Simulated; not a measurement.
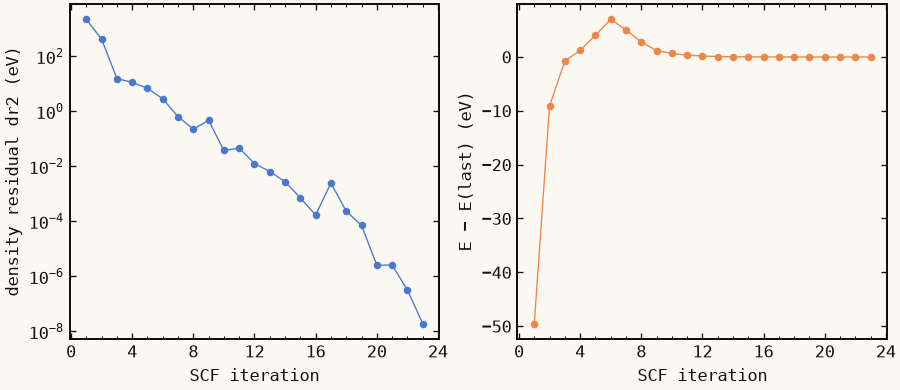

The plot shows the SCF iterations of a calculation: density residual dr2, Harris–Foulkes energy less its last value. dr2 is the charge part; the magnetisation has a residual of its own.

The run: GdCu$_{2}$ (Imma, 6 atoms in the cell), by the program, DFT PBE, scalar-relativistic, plane waves, PAW; cutoff 420 eV, 6×6×6 k-mesh, Gaussian smearing of 0.1 eV, collinear spins.

How did this run end?

Answer. Converged, in 23 iterations. The residual falls unevenly and jumps up by a factor of two or more twice on the way down. The program keeps the magnetisation out of the quasi-Newton mixer until iteration 15 and then restarts the mixer with it.

The PBE single point behind this (6 atoms in its input) took 14 s (wall time) on 8 threads of Arm Neoverse V2, with a peak memory of 1.1 GiB. The host was shared with other jobs. The program was a development build.
